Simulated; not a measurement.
# Single-point calculation of Al₂Ru

- system: Al₂Ru (I4/mmm, 3 atoms in the cell)
- method: DFT PBE, scalar-relativistic, plane waves, PAW, no spin polarisation

The structure derives from a Materials Project entry. It belongs to a series of runs on one base structure; here: bulk in the cell of the (1 1 0) plane. Figures and captions count atoms from 1; the log counts them from 0 in places.

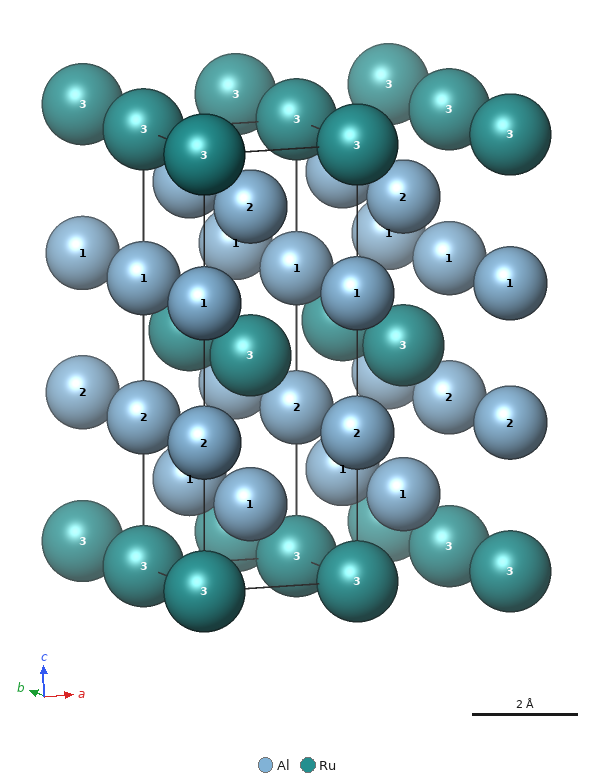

**Figure 1.** The input geometry (spheres-only view of the cell 2 times as large as that of the calculation, set on its symmetry axes, repeated 2 × 2 × 1, seen slightly off an axis; atoms are numbered from 1 in the order of the input). An atom can appear more than once, as a periodic image.

Input file:
```yaml
crystal:
  lattice:
    - [4.4543674365, 0.0, 0.0]
    - [-2.2271837183, 4.2372364866, 0.0]
    - [2.2271837183, 0.0, 2.2271837183]
  atoms:
    - { symbol: Al, position: [0.3406423933, 0.6812847865, 0.0] }
    - { symbol: Al, position: [0.6593576067, 0.3187152135, 0.0] }
    - { symbol: Ru, position: [0.0, 0.0, 0.0] }
basis:
  ecutwfc: 420
kpoints:
  mp_grid: { grid: [9, 8, 15] }
hamiltonian:
  xc: pbe
scf:
  occupations: { method: gaussian, width: 0.1 }
output:
  forces: true
  stress: true
  eigenvalues: true
```

Hardware: 2 threads of Intel Xeon @ 2.50GHz (Skylake/Cascade Lake), 189 GiB of memory available, shared host.

Run as:
```bash
dft run input.yaml --threads 2 --pin off --max-ram 5120MiB --backend cpu --events-out ev --progress --plain --runs-dir out
```

The program's output:
```
Warning: crystal.symmetry: narrowed to the stabiliser of the k-point mesh — unitary ops 16 → 2; excluded 14 operations that carry a point of the 9×8×15 mesh (shift [0, 0, 0]) off the mesh (the run samples exactly the mesh kpoints.mp_grid names, as under crystal.symmetry.detect: false, and its converged state has the mesh's symmetry, not the crystal's; ε∞, the Born charges and the force constants of a linear response (`dielectric:` by the response, `phonons.method: dfpt`) are averaged over those of the crystal's operations that the state keeps within a tolerance, where `mesh_tensors`, `unaveraged_element` or `gamma_mean_max_change_ev_ang2` stands beside them; a row that `dielectric.field_direction` solves alone is averaged likewise, with nothing beside; a Γ-centred mesh of equal divisions is mapped onto itself by every operation and keeps the whole group, as does a half-shifted one under kpoints.further_shifts: images)
Engine: dft, x86_64-unknown-linux-gnu
Pseudopotentials: kind: paw
Pseudopotential: Al, paw, valence charge 3, recommended cutoff 420 eV (normal), Al.paw
Pseudopotential: Ru, paw, valence charge 16, recommended cutoff 420 eV (normal), Ru.paw
Functional definition: PBE
  parameter kappa = 0.804
  parameter beta = 0.06672455060314922
  exchange = pbe_x(kappa = kappa, mu = beta*pi^2/3)
  correlation = pbe_c(beta = beta)
Crystal: 3 atoms, lattice volume = 42.036 Å³
Basis set: ecut = 420 eV, 795 PW (Γ), exchange–correlation on 60×64×48 points (8 copies of the dense FFT grid, shifted against one another)
Bands: 15, of which v1, the nominal top of the filled ones, is band 11 counted from 1 (10 counted from 0)
Symmetry: 2 space group operations
k-points: 541 of 1080
Non-local potential: Al, projectors of the file, l = 0: 2, l = 1: 2, l = 2: 1
Non-local potential: Ru, projectors of the file, l = 0: 3, l = 1: 2, l = 2: 2, l = 3: 1
PAW form: soft (Blöchl's): semilocal exchange-correlation on the pseudo side does not see the compensation charge
PAW one-centre angular grid: Al, 110 points (default); XC on 64 Gauss nodes
PAW one-centre angular grid: Ru, 590 points (default); XC on 64 Gauss nodes
Initial density: superposition of atomic densities (neutral atoms: chi_scale 0, normalization atom), corrected by the library's trained network
Initial wavefunctions: pseudopotential atomic-orbital guess
Functional: x = pbe(κ = 0.804, μ = 0.2195149727645171), c = pbe(β = 0.06672455060314922)
SCF iter   1: F=—  HF=-6955.683901 eV  |F-HF|=—  |Δ(HF+E_count)|=         —  Δρ=5.48e-3  dr2=1.74e-2  ethr=1.77e-3  ⟨swp⟩=5.2  Hψ=43421  notcnv=0
preconditioner: auto → Kerker (q_TF=auto, 2.449 Å⁻¹)  [metal: Δε(μ)=0.016 eV  Ē_g=7.167 eV  σ=0.100 eV  W_gap=0.09  n_scr=10 (ndim 8)  ℏωp=21.4 eV  f_vac=0.000  D(μ)=0.20/eV (n_scr^D=0)]
SCF iter   2: F=—  HF=-6955.681761 eV  |F-HF|=—  |Δ(HF+E_count)|=   2.14e-3  Δρ=2.80e-3  dr2=5.29e-3  ethr=7.93e-5  ⟨swp⟩=1.0  Hψ=12470  notcnv=0
SCF iter   3: F=—  HF=-6955.680663 eV  |F-HF|=—  |Δ(HF+E_count)|=   1.10e-3  Δρ=4.95e-4  dr2=1.67e-4  ethr=2.41e-5  ⟨swp⟩=2.0  Hψ=12317  notcnv=0
SCF iter   4: F=—  HF=-6955.680611 eV  |F-HF|=—  |Δ(HF+E_count)|=   5.17e-5  Δρ=9.44e-5  dr2=3.21e-6  ethr=7.60e-7  ⟨swp⟩=2.4  Hψ=12388  notcnv=0
SCF iter   5: F=—  HF=-6955.680606 eV  |F-HF|=—  |Δ(HF+E_count)|=   5.02e-6  Δρ=2.41e-5  dr2=2.29e-7  ethr=1.46e-8  ⟨swp⟩=2.0  Hψ=11880  notcnv=0
SCF iter   6: F=-6955.680606 eV  HF=-6955.680606 eV  |F-HF|=6.07e-10  |Δ(HF+E_count)|=   3.08e-8  Δρ=4.36e-6  dr2=4.79e-9  ethr=4.55e-10  ⟨swp⟩=4.7  Hψ=32002  notcnv=0
SCF 1 converged in 6 iterations: F = -6955.680606 eV  dr2 = 4.79e-9
  greatest PAW one-centre occupation: 0.998 electrons in one spin orbital (limit 2), on the Ru atom at site 2 (counted from 0), in its partial waves of l = 0
```

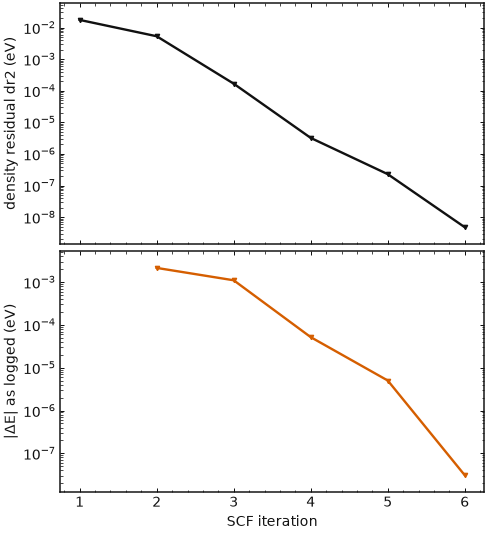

**Figure 2.** Convergence of the self-consistent field: density residual dr2 and size of the energy change against the SCF iteration. The residual falls at every step.

```
SCF converged after 6 iterations
Free energy (F): -6955.680606 eV
Harris-Foulkes:  -6955.680606 eV  (|F-HF|=6.07e-10)
Internal energy: -6955.679293 eV  (E = F + TS)
E sigma→0 (E₀):  -6955.679949 eV
Entropy (-TS):   -0.001314 eV (-0.438 meV/atom)
Fermi energy:    13.759733 eV
--- Per-component energies (eV) ---
  E_band       = -150.990242
  E_kinetic    = 565.204903
  E_local      = -2159.866678  (includes V_loc(G=0)·N_el)
  E_nonlocal   = 363.826708
  E_hartree    = 804.951943
  E_xc         = -272.340983
  E_vxc        = -300.185511  (∫ρ·V_xc dr)
  E_paw        = -4396.212578  (= ΣΔE_a)
  E_vpaw       = -229.873243  (= ΣTr[D̂ρ^β])
  E_aug_tail   = -0.000178  (compensation charges beyond the density's cutoff)
  E_ewald      = -1861.242430
  E_smearing   = -0.001314  (= −TS)
  E_closure    = 0.000000  (closes the sum)
  Σ components = -6955.680606   (vs F -6955.680606, Δ=0.00e0)
--- Forces (eV/Å), atoms counted from 1 ---
  atom   1  Al     0.00025772     0.00049205    -0.00015768
  atom   2  Al    -0.00025772    -0.00049205     0.00015768
  atom   3  Ru     0.00000000     0.00000000     0.00000000
  max |Σ_I F_I| component: 0.00e0 eV/Å
--- Stress (GPa, compression-positive) ---
        0.002545      -0.000746       0.003911
       -0.000745      -0.027580      -0.001463
        0.003911      -0.001463       0.101109
  P = ⅓ Tr σ = 0.0254 GPa (0.254 kbar)
--- Band table (eV; the first three rows and the last of 541) ---
  k-point 0: bands = ["-58.8349", "-28.8564", "-28.8563", "-28.7734", "2.9789", "8.4661", "10.0664", "11.7793", "11.7795", "11.8279", "12.7719", "16.1124", "18.4049", "19.7360", "19.7363"]
  k-point 1: bands = ["-58.8343", "-28.8613", "-28.8608", "-28.7724", "3.1220", "8.5897", "10.1272", "11.1607", "11.5930", "12.5556", "12.5909", "16.0834", "17.8545", "18.9178", "19.4844"]
  k-point 2: bands = ["-58.8324", "-28.8750", "-28.8737", "-28.7696", "3.5444", "8.9357", "10.3122", "10.6683", "11.1093", "12.0882", "13.3220", "16.0351", "17.1915", "17.8171", "19.0318"]
  k-point 540: bands = ["-58.8270", "-28.9744", "-28.8511", "-28.7618", "6.8555", "7.2820", "9.0446", "10.7119", "11.1532", "11.5221", "12.3739", "14.2267", "16.7635", "18.8128", "20.1254"]
```

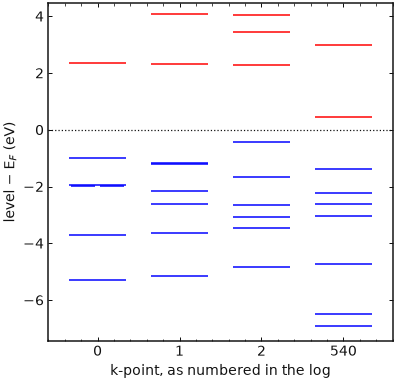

**Figure 3.** Kohn–Sham levels near the Fermi level (dotted) at the few k-points that the log prints; levels within 0.02 eV of each other stand side by side. The system is metallic on the full mesh.

Results in brief:

- outcome: converged
- space group (tolerance 0.01 Å): I4/mmm (139)
- electrons treated: 22
- free energy: −6955.6806 eV
- Fermi energy: 13.760 eV
- gap on the k-point mesh: none (metallic)
- pressure: 0.03 GPa
- largest force (length of the vector): 0.001 eV/Å
- wall time: 30 s (CPU time 37 s)
- peak memory: 0.58 GiB

Remarks:

Warnings of the run: the k-point mesh lowers the symmetry that the run can use.
